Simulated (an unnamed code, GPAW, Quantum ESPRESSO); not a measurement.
# Monolayer T-CdI2: surface electronic structure, part 7 of 7

Aim: the bands that angle-resolved photoemission would see on monolayer T-CdI2, and the vacuum level.

unnamed code, Quantum ESPRESSO 7.5 and GPAW 26.7.0; DFT, PBEsol, plane-wave PAW, default files, scalar-relativistic (the session's first sound run).

So far, gap on the k-mesh (eV): step 3 (relaxing the atoms, PBEsol) 2.55; step 4 (layer-resolved bands, DOS and potential, PBEsol) 2.55; step 5 (with spin–orbit coupling, PBEsol spin-orbit) 2.24; step 6 (Quantum ESPRESSO: self-consistent run) 2.53; step 10 (GPAW, plane waves, PBEsol, GPAW) 2.55.

### 11. GPAW with atomic orbitals

This step: DFT, PBEsol, PAW datasets of GPAW, numerical atomic orbitals (LCAO), scalar-relativistic (GPAW 26.7.0).

An atomic-orbital basis pays off in large cells; this run shows what it costs in accuracy.

run.py reads:

```python
import json
import numpy as np
from ase import Atoms
from ase.parallel import paropen
from gpaw import GPAW, PW, FermiDirac, Mixer, MixerDif, setup_paths

setup_paths.insert(0, '.')
atoms = Atoms(['I', 'Cd', 'I'],
              cell=[[4.295771, 0.0, 0.0], [-2.147886, 3.720247, 0.0], [0.0, 0.0, 18.425956]],
              scaled_positions=[[-0.0, 0.0, 0.590212], [0.333333, 0.666667, 0.5], [0.666667, 0.333333, 0.409788]],
              pbc=(True, True, True))
params = dict(mode='lcao',
              xc='PBEsol',
              kpts={'size': (6, 6, 1), 'gamma': True},
              occupations=FermiDirac(0.02),
              nbands=-8,
              maxiter=200,
              txt='gs.txt',
              basis='dzp',
              h=0.2,
              mixer=Mixer(0.05, 8, 80))
atoms.calc = calc = GPAW(**params)
atoms.get_potential_energy()
ef = calc.get_fermi_level()
nk, ns = len(calc.get_ibz_k_points()), calc.get_number_of_spins()
out = dict(free=atoms.get_potential_energy(force_consistent=True), ef=ef, nel=calc.get_number_of_electrons(), cell=atoms.cell[:], frac=atoms.get_scaled_positions(wrap=False),
           eig=[[calc.get_eigenvalues(k, s) for k in range(nk)] for s in range(ns)], forces=atoms.get_forces(apply_constraint=False))
out['v'] = calc.get_electrostatic_potential().mean(axis=(0, 1))
out['site_potential'] = calc.get_atomic_electrostatic_potentials()
dos = calc.dos(shift_fermi_level=False)
e = ef + np.arange(-30, 12, 0.05)
out['e'], out['dos'] = e - ef, dos.raw_dos(e, width=0.12)
kpts = [[0.333333, 0.333333, 0.0], [0.316667, 0.316667, 0.0], [0.3, 0.3, 0.0], [0.283333, 0.283333, 0.0], ..., [0.35, 0.3, 0.0]]  # list cut here
bands = calc.fixed_density(kpts=kpts, symmetry='off', txt='bands.txt')
out['band_e'] = [[bands.get_eigenvalues(k, s) for k in range(len(kpts))] for s in range(ns)]
bands.write('bands.gpw', mode='all')
with paropen('out.json', 'w') as f:
    json.dump(out, f, default=lambda a: a.tolist())
```

Command:

```
gpaw-setup -f PBEsol I > setup.log
gpaw-setup -f PBEsol Cd > setup.log
OMP_NUM_THREADS=1 mpirun -n 8 gpaw python run.py > run.log
```

Numbers of over 12 decimals in the logs are rounded to 6 here.

The log of the run:

```text
__  _  _
 | _ |_)|_||  |
 |__||  | ||/\| - 26.7.0

units:  Angstrom and eV
cores:  8
OpenMP: True

Versions:

Paths:

Git-hashes:

OMP_NUM_THREADS: 1

Environment variables:
  GPAW_CPUPY:          False
  GPAW_DEBUG:          False
  GPAW_MPI_BACKEND:    cgpaw
  GPAW_MPI_OPTIONS:    None
  GPAW_NO_C_EXTENSION: False
  GPAW_NO_GPU_MPI:     False
  GPAW_TRACE:          False
  GPAW_USE_GPUS:       False

Input parameters:
  mode=LCAO(),
  basis={'default': 'dzp'},
  h=0.2,
  kpts=MonkhorstPack(size=(6, 6, 1), gamma=True),
  maxiter=200,
  mixer=Pulay(name='pulay', nmaxold=8, beta=0.05, weight=80, sigma=0.015, g_ss=None),
  nbands=-8,
  occupations=Occupations(name='fermi-dirac', width=0.02, fixmagmom=False),
  xc=XC(name='PBEsol')

       I
         Cd

             I

Atoms  # Å, Bohr magnetons
|   | symbol |         x |        y |         z |    initial magnetic moments |
|---|--------|-----------|----------|-----------|-----------------------------|
| 0 |      I |  0.000000 | 0.000000 | 10.875220 | ( 0.0000,  0.0000,  0.0000) |
| 1 |     Cd | -0.000002 | 2.480166 |  9.212978 | ( 0.0000,  0.0000,  0.0000) |
| 2 |      I |  2.147887 | 1.240081 |  7.550736 | ( 0.0000,  0.0000,  0.0000) |

Unit cell  # Å
| periodic |         x |        y |         z |   lengths |     angles |
|----------|-----------|----------|-----------|-----------|------------|
|      yes |  4.295771 | 0.000000 |  0.000000 |  4.295771 |  90.000000 |
|      yes | -2.147886 | 3.720247 |  0.000000 |  4.295771 |  90.000000 |
|      yes |  0.000000 | 0.000000 | 18.425956 | 18.425956 | 120.000005 |

Number of symmetries: 1
Symmetry operations  # r_c * U_cc + t_c -> r_c
|   | kind |            matrix            |
|---|------|------------------------------|
| 0 |  E   |  1, 0, 0,  0, 1, 0,  0, 0, 1 |

BZ-sampling:
  Number of BZ points: 36
  Number of IBZ points: 20

  Monkhorst-Pack size: [6, 6, 1]
  Monkhorst-Pack shift: [0.083333, 0.083333, 0.0]

K-points  # in reciprocal-cell coordinates
|     |                                coordinates |     weight |
|-----|--------------------------------------------|------------|
|   0 | (  0.00000000,   0.00000000,   0.00000000) | 0.02777778 |
|   1 | (  0.00000000,   0.16666667,   0.00000000) | 0.05555556 |
|   2 | (  0.00000000,   0.33333333,   0.00000000) | 0.05555556 |
|   3 | (  0.00000000,   0.50000000,   0.00000000) | 0.02777778 |
|   4 | (  0.16666667,  -0.33333333,   0.00000000) | 0.05555556 |
|   5 | (  0.16666667,  -0.16666667,   0.00000000) | 0.05555556 |
|   6 | (  0.16666667,   0.00000000,   0.00000000) | 0.05555556 |
|   7 | (  0.16666667,   0.16666667,   0.00000000) | 0.05555556 |
|   8 | (  0.16666667,   0.33333333,   0.00000000) | 0.05555556 |
|   9 | (  0.16666667,   0.50000000,   0.00000000) | 0.05555556 |
| ... |                                            |            |
[...]
basis functions: 47
Spin-components: 1 (collinear spins)
Bands:           21
Projectors:      16
Spin-degeneracy: 2
Datatype:        <class 'complex'>

  Storage: CPU
  Wave functions: 315_840 bytes (39_480 per core)

Parallelization:
  kpt:    4
  domain: 2
  band:   1

Density:
  Valence electrons: 26.0
  Components: 1
  Grid points: [20 20 92]
  Charge: 0.0  # |e|

Potential:
  Grid points: [20 20 92]

species:
  I:
    name:    Iodine
    Z:       53.0
    valence: 7
    core:    46
    charge:  0.0  # [|e|]
    compensation charges:
      type: gauss
      rc: 0.37  # [Å]
      lmax: 2
    cutoffs:
      filter: 2.06  # [Å]
      core: 2.90  # [Å]
    projectors
    | kind |    occ | energy [eV] | rcut [Å] |
    |------|--------|-------------|----------|
    |   5s |  2.000 |     -17.423 |    1.164 |
    |   5p |  5.000 |      -7.100 |    1.164 |
    |    s |        |       9.788 |    1.164 |
    |    p |        |      20.112 |    1.164 |
    |    d |        |       0.000 |    1.164 |

    LCAO basis set for I:
      Name: dzp
      File: I.dzp.basis.gz
      Number of radial functions: 5
      Number of spherical harmonics: 13
        l=0, rc=5.8750 Bohr: 5s-sz confined orbital
        l=1, rc=7.5156 Bohr: 5p-sz confined orbital
        l=0, rc=3.3125 Bohr: 5s-dz split-valence wave
        l=1, rc=4.3750 Bohr: 5p-dz split-valence wave
        l=2, rc=7.5156 Bohr: d-type Gaussian polarization
      Number of RI-basis functions 0

  Cd:
    name:    Cadmium
    Z:       48.0
    valence: 12
    core:    36
    charge:  0.0  # [|e|]
    compensation charges:
      type: gauss
      rc: 0.38  # [Å]
      lmax: 2
    cutoffs:
      filter: 2.12  # [Å]
      core: 2.62  # [Å]
    projectors
    | kind |    occ | energy [eV] | rcut [Å] |
    |------|--------|-------------|----------|
    |   5s |  2.000 |      -5.696 |    1.191 |
    |   5p |  0.000 |      -1.145 |    1.228 |
    |   4d | 10.000 |     -11.735 |    1.164 |
    |    s |        |      21.516 |    1.191 |
    |    p |        |      26.066 |    1.228 |
    |    d |        |      15.476 |    1.164 |

    LCAO basis set for Cd:
      Name: dzp
      File: Cd.dzp.basis.gz
      Number of radial functions: 7
      Number of spherical harmonics: 21
        l=0, rc=8.5781 Bohr: 5s-sz confined orbital
        l=1, rc=12.6406 Bohr: 5p-sz confined orbital
[...]
Spin-components: 1 (collinear spins)
Bands:           21
Projectors:      16
Spin-degeneracy: 2
Datatype:        <class 'complex'>

  Storage: CPU
  Wave functions: 315_840 bytes (39_480 per core)

Parallelization:
  kpt:    4
  domain: 2
  band:   1

Density:
  Valence electrons: 26.0
  Components: 1
  Grid points: [20 20 92]
  Charge: 0.0  # |e|

Potential:
  Grid points: [20 20 92]

species:
  I:
    name:    Iodine
    Z:       53.0
    valence: 7
    core:    46
    charge:  0.0  # [|e|]
    compensation charges:
      type: gauss
      rc: 0.37  # [Å]
      lmax: 2
    cutoffs:
      filter: 2.06  # [Å]
      core: 2.90  # [Å]
    projectors
    | kind |    occ | energy [eV] | rcut [Å] |
    |------|--------|-------------|----------|
    |   5s |  2.000 |     -17.423 |    1.164 |
    |   5p |  5.000 |      -7.100 |    1.164 |
    |    s |        |       9.788 |    1.164 |
    |    p |        |      20.112 |    1.164 |
    |    d |        |       0.000 |    1.164 |

    LCAO basis set for I:
      Name: dzp
      File: I.dzp.basis.gz
      Number of radial functions: 5
      Number of spherical harmonics: 13
        l=0, rc=5.8750 Bohr: 5s-sz confined orbital
        l=1, rc=7.5156 Bohr: 5p-sz confined orbital
        l=0, rc=3.3125 Bohr: 5s-dz split-valence wave
        l=1, rc=4.3750 Bohr: 5p-dz split-valence wave
        l=2, rc=7.5156 Bohr: d-type Gaussian polarization
      Number of RI-basis functions 0

  Cd:
    name:    Cadmium
    Z:       48.0
    valence: 12
    core:    36
    charge:  0.0  # [|e|]
    compensation charges:
      type: gauss
      rc: 0.38  # [Å]
      lmax: 2
    cutoffs:
      filter: 2.12  # [Å]
      core: 2.62  # [Å]
    projectors
    | kind |    occ | energy [eV] | rcut [Å] |
    |------|--------|-------------|----------|
    |   5s |  2.000 |      -5.696 |    1.191 |
    |   5p |  0.000 |      -1.145 |    1.228 |
    |   4d | 10.000 |     -11.735 |    1.164 |
    |    s |        |      21.516 |    1.191 |
    |    p |        |      26.066 |    1.228 |
    |    d |        |      15.476 |    1.164 |

    LCAO basis set for Cd:
      Name: dzp
      File: Cd.dzp.basis.gz
      Number of radial functions: 7
      Number of spherical harmonics: 21
        l=0, rc=8.5781 Bohr: 5s-sz confined orbital
        l=1, rc=12.6406 Bohr: 5p-sz confined orbital
        l=2, rc=4.9062 Bohr: 4d-sz confined orbital
        l=0, rc=5.0625 Bohr: 5s-dz split-valence wave
        l=1, rc=7.7188 Bohr: 5p-dz split-valence wave
        l=2, rc=2.9844 Bohr: 4d-dz split-valence wave
        l=1, rc=8.5781 Bohr: p-type Gaussian polarization
      Number of RI-basis functions 0

Reference energy: -539022.310916  # eV

eigensolver:
  <gpaw.new.lcao.eigensolver.LCAOEigensolver object at 0x4829d3e9da90>
density mixing:
  Pulay-Mixer
  Linear mixing parameters: 0.05
  Old densities: 8
  Fourier metric: weight=80, sigma=0.015

occupation numbers:
  Fermi-Dirac:
    width: 0.0200  # eV

FastPoissonSolver using
    Stencil: 8*3+1=25 point O(h^6) finite-difference Laplacian
    FFT axes: [np.int64(0), np.int64(1), np.int64(2)]
    FST axes: []

xc functional:
  name: PBEsol with 2 nearest neighbor stencil
interpolation: tri-quintic # 5. degree polynomial

convergence criteria:
- Maximum [total energy] change in last 3 cyles: 0.0005 eV / valence electron
- Maximum integral of absolute [dens]ity change: 0.0001 electrons / valence electron
- Maximum integral of absolute [eigenst]ate change: 4e-08 eV^2 / valence electron
maximum number of iterations: 200

SCF iterations
|iter     |      energy | eigst |  dens |
|---------|-------------|-------|-------|
|iter:   1|   -5.566718 |      c|       |
|iter:   2|   -5.540417 |      c| -1.40 |
|iter:   3|   -5.444522 |      c| -1.43 |
|iter:   4|   -5.428290 |      c| -1.66 |
|iter:   5|   -5.428274 |      c| -2.42 |
|iter:   6|   -5.427410c|      c| -2.44 |
|iter:   7|   -5.427414c|      c| -3.22 |
|iter:   8|   -5.427387c|      c| -3.35 |
|iter:   9|   -5.427384c|      c| -3.76 |
|iter:  10|   -5.427384c|      c| -4.17c|

Converged in 10 steps
Energy contributions relative to reference atoms: (reference = -539022.310916)

Energy contributions:
  Kinetic:          24.842255
  Coulomb:         -21.114641
  Zero:              0.048328
  External:          0.000000
  Xc:               -9.203325
  Entropy:           0.000000
  Spinorbit:         0.000000
  ----------------------------
  Free energy:      -5.427384
  Extrapolated:     -5.427384

dipole moment: (-10.178594, -18.476714, -0.000016)  # |e|*Ang

Fermi level: -1.088
Eigenvalues  # (at kpt = [0.000, 0.000, 0.000])
| band index |      eig [eV] | occ [0-2] |
|------------|---------------|-----------|
|          0 |       -14.986 |     2.000 |
|        ... |               |           |
|          5 |       -10.025 |     2.000 |
|          6 |       -10.024 |     2.000 |
|          7 |        -6.189 |     2.000 |
|          8 |        -3.688 |     2.000 |
|          9 |        -3.374 |     2.000 |
|         10 |        -3.374 |     2.000 |
|         11 |        -3.081 |     2.000 |
|         12 |        -3.080 |     2.000 |
|         13 |         0.010 |     0.000 |
|         14 |         1.631 |     0.000 |
|         15 |         3.327 |     0.000 |
|         16 |         3.327 |     0.000 |
|         17 |         6.448 |     0.000 |
|         18 |         8.290 |     0.000 |
|         19 |        11.847 |     0.000 |
|         20 |        12.621 |     0.000 |

Gap: 2.767 eV
Transition (v -> c):
  (s=0, k=1, n=12, [0.00, 0.17, 0.00]) -> (s=0, k=16, n=13, [0.50, 0.00, 0.00])
Direct/indirect transitions are different
Direct gap: 2.915 eV
Transition at: (s=0, k=16, n=12, [0.50, 0.00, 0.00])

Forces  # eV/Ang
|        x |        y |        z |
|----------|----------|----------|
| -0.00029 |  0.00016 |  0.07478 |  # I    0
|  0.00005 | -0.00003 |  0.00041 |  # Cd   1
|  0.00029 | -0.00017 | -0.07157 |  # I    2


Max RSS: 249.508  # MiB
```

This step gave:

* free energy: -5.427 eV
* Fermi energy: -1.088 eV
* gap on the k-mesh: 2.767 eV
* ionisation potential, upper face: 6.350 eV
* upper vacuum level less the lowest empty level (Kohn–Sham affinity): 3.582 eV
* ionisation potential, lower face: 6.350 eV

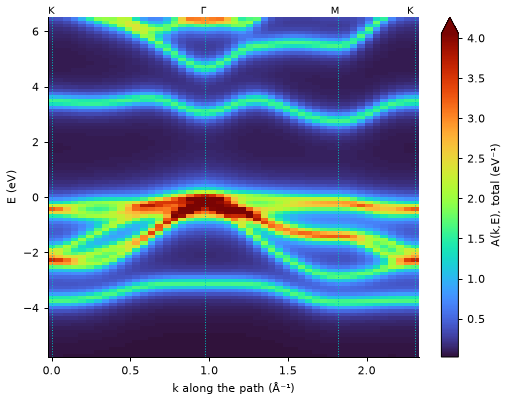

A(k,E), total over k along the path and E. Zero: valence-band maximum.

Peaks of A(k,E) at the labelled points: for each region the eleven nearest the zero at most, each over 6 % of that point's highest, and the highest may be left out; weight and spread sum the levels within three half widths or 0.3 eV, so near peaks share levels. Peaks of the spectral function, the first 40 of 49 rows:

```csv
point,weight on,E (eV),A (1/eV),weight near the peak,rms spread of levels (eV)
K,total,-3.72,1.688,1,0
K,total,-2.3,3.637,3,0.17
K,total,-0.44,3.259,2,0
K,total,3.48,1.618,1,0
K,top,-3.72,0.357,0.206,0
K,top,-2.3,1.056,0.917,0.175
K,top,-2,0.812,0.917,0.175
K,top,-0.44,1.049,0.645,0
K,top,3.48,0.397,0.245,0
K,middle,-3.72,0.658,0.398,0
K,middle,-2.3,0.97,0.678,0.132
K,middle,-0.44,0.673,0.411,0
K,middle,3.48,0.668,0.415,0
Γ,total,-3.12,1.635,1,0
Γ,total,-0.28,4.699,5,0.226
Γ,total,-0.06,4.478,5,0.226
Γ,total,3.08,1.657,1,0
Γ,total,4.7,1.673,1,0
Γ,total,6.4,3.216,2,0
Γ,top,-3.12,0.421,0.256,0
Γ,top,-0.28,1.626,1.712,0.219
Γ,top,-0.06,1.593,1.712,0.219
Γ,top,3.08,0.315,0.186,0
Γ,top,4.7,0.488,0.297,0
Γ,top,6.4,0.457,0.281,0
Γ,middle,-3.12,0.655,0.406,0
Γ,middle,-0.58,0.581,0.716,0.244
Γ,middle,-0.32,0.631,0.716,0.244
Γ,middle,3.08,0.651,0.399,0
Γ,middle,4.7,0.334,0.187,0
Γ,middle,6.4,1.798,1.126,0
M,total,-3.8,1.693,1,0
M,total,-2.86,1.738,1,0
M,total,-1.4,3.288,2,0.019
M,total,-0.22,2.898,2,0.076
M,total,2.78,1.628,1,0
M,total,5.48,1.65,1,0
M,top,-3.8,0.408,0.237,0
M,top,-2.86,0.531,0.308,0
M,top,-1.4,1.013,0.615,0.019
```

From the valence-band maximum. Planar mean, electrostatic potential against z:

```csv
z (Å),"planar mean, electrostatic potential (eV)"
0,6.35
1,6.35
2,6.35
3,6.35
4,6.35
5,6.35
6,5.95
7,-2.16
8,-5.72
9,-6.38
10,-1.17
11,-11.1
12,4.68
13,6.31
14,6.35
15,6.35
16,6.35
17,6.35
18,6.35
```

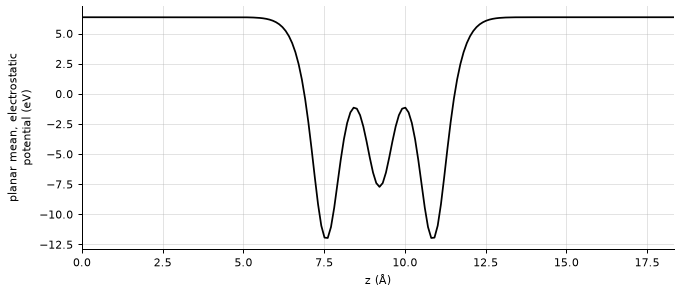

Planar mean, electrostatic potential, plotted against z.

The DOS has structure finer than the step of the table below, so its rows give means over 1 eV, whole bins alone (the curve runs from -13.2 to 7.93 eV). Peaks (eV: height): -11.3: 12.1, -7.0: 32.2, -1.4: 6.52, -0.6: 7.65, 6.3: 6.13, 7.2: 4.86.

The DOS by E, zero at the valence-band maximum; means over each step:

```csv
E (eV),DOS (states/eV/cell)
-12,0.947
-11,3.05
-10,0
-9,0
-8,0.00122
-7,10.00
-6,9.0e-5
-5,0
-4,1.10
-3,1.65
-2,2.23
-1,3.69
0,3.33
1,0
2,4.9e-4
3,1.59
4,0.409
5,0.494
6,2.04
7,3.07
```

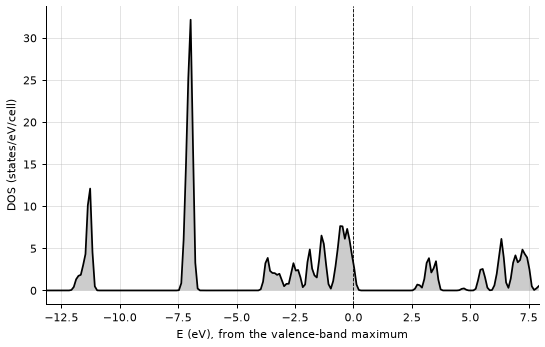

DOS against E.

Levels are drawn here with a half width of 0.2 eV, so heights of A(k,E) don't compare between steps with other widths.

### 12. One cell, several programs

Same cell, functional and SCF mesh; potentials, basis and cutoffs are each program's own. Levels count from each run's own zero. The LCAO run uses a double-zeta polarised basis, which isn't converged: its levels can miss those of plane waves by tenths of an eV or more, filled ones included.

```csv
quantity,unnamed code,QE,GPAW,GPAW LCAO
"ionisation potential, upper face (eV)",6.43,6.42,6.43,6.35
level at K (eV),-2.30,-2.31,-2.31,-2.31
level at K (eV),-1.93,-1.94,-1.94,-1.95
level at K (eV),-0.47,-0.47,-0.47,-0.45
level at K (eV),3.28,3.26,3.28,3.47
level at Γ (eV),-0.67,-0.68,-0.67,-0.62
level at Γ (eV),-0.31,-0.32,-0.32,-0.31
level at Γ (eV),-0.02,-0.01,-0.01,-0.01
level at Γ (eV),2.87,2.85,2.87,3.08
level at M (eV),-1.39,-1.40,-1.40,-1.38
level at M (eV),-1.39,-1.40,-1.40,-1.38
level at M (eV),-0.34,-0.34,-0.34,-0.30
level at M (eV),-0.15,-0.15,-0.14,-0.15
```

### 13. Results

| Property | Result |
| --- | --- |
| ionisation potential | 6.43 eV |
| electron affinity (Kohn–Sham) | 3.88 eV |

In words: The valence top of monolayer T-CdI2 lies 6.43 eV below the vacuum and the lowest empty level 3.88 eV without spin–orbit coupling (6.09 and 3.85 eV with it). The gap on the path is indirect, from a point between Γ and M to M; with spin–orbit coupling it is indirect, from Γ to M, 2.24 eV. The scalar-relativistic gap is 0.24 eV wider than in the crystal as given, the usual direction, since the bands that disperse along the stacking narrow in few sheets; relaxation of the sheet may add to it. At 21.2 eV the valence spectrum has its highest listed peaks within 9.85 eV at 0.5 eV (I 5p), 1.4 eV (I 5p), 1.8 eV (I 5p) and 7.3 eV (Cd 4d). At 1486.7 eV the valence spectrum has its highest listed peak within 13 eV at 7.3 eV (Cd 4d). The shell named is the one with most of the intensity, cross sections included, not always the one with most states there. In the main run, from 1486.7 eV towards hard X-rays the I 5s share grows by 17 points, as its cross section falls more slowly with photon energy than those of the shells it gains on. With spin-orbit coupling on, the ionisation potential moves from 6.43 to 6.09 eV. The plane-wave programs agree on the ionisation potential, upper face to 0.01 eV. Over the 12 levels in this table, those of QE differ from the unnamed code's by 0.009 eV on average and 0.022 eV at most, matching each to the nearest level within 0.3 eV. Over the 12 levels in this table, those of GPAW differ from the unnamed code's by 0.005 eV on average and 0.010 eV at most, matching each to the nearest level within 0.3 eV. Over the 12 levels in this table, those of GPAW LCAO differ from the unnamed code's by 0.047 eV on average and 0.203 eV at most, matching each to the nearest level within 0.3 eV. The structure comes from a computed Materials Project entry, not from a measurement. The in-plane lattice is the parent's, not this functional's own, and band edges are sensitive to such strain. Semilocal functionals put filled localised shells such as Cd 4d too near the top of the filled states. The affinity uses the Kohn–Sham gap, which is too small, so the true affinity is lower and the true ionisation potential usually higher.

[Logs are printed without paths, hosts, clocks, repeated set-up lines and the standing remarks that a program may print on its own settings, such as how far it seeks lower states.]

[Hosts, paths, dates, database ids (printed as entryN), source tags and the programs' standing remarks are cut or masked in the printed files.]

[Maps of the electrostatic potential energy from the unnamed code leave out the sawtooth potential of an applied field or a dipole correction, so their vacuum need not be flat; work functions include it.]
